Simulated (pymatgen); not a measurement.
# Site occupancy in a powder pattern: Rb for Li in LiMoP₂O₇

LiMoP₂O₇, monoclinic, space group P2₁ (No. 4), with a = 4.898 Å, b = 8.392 Å, c = 7.034 Å and β = 109.3°. Kinematic patterns for neutrons of 2.0775 Å, with 30 % of the Li atoms replaced at random by Rb. Each pattern is scaled to its strongest line.

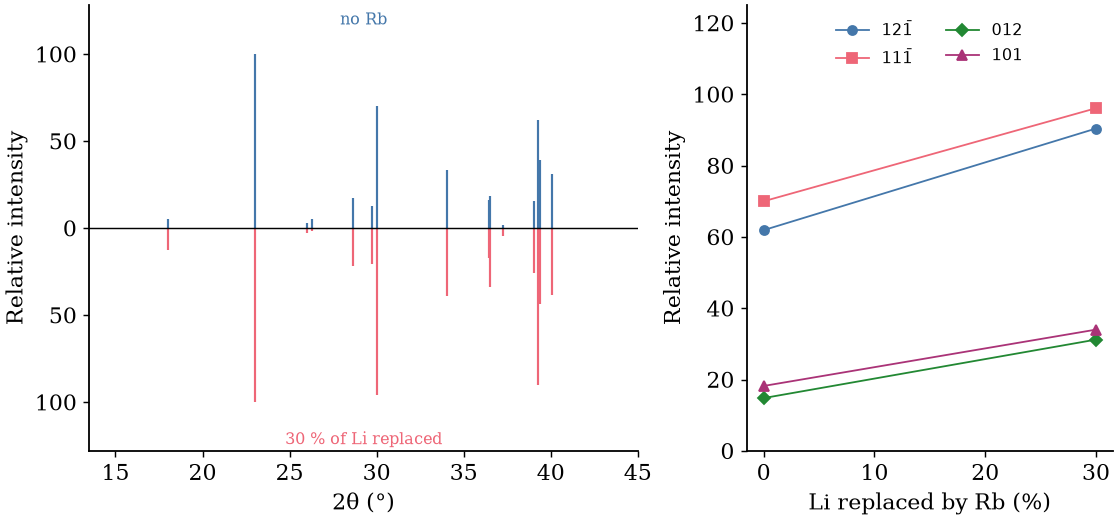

(121̄) at 39.28° changes most, from 62 % of the strongest line to 90 %. For neutrons Li has a scattering length of −1.9 fm and Rb one of 7.1 fm, so the site's average goes to 0.8 fm. The cell was kept fixed, so the lines stay where they are; in a real solid solution the lattice constants would change too and shift them.

Unless a measurement is named, the values are calculated.

Measured cost of the runs behind these results (pymatgen, neutron powder pattern, LiMoP2O7): 2 runs, 1.4 to 1.5 s each, on 1 thread of Arm Neoverse V1, shared host.
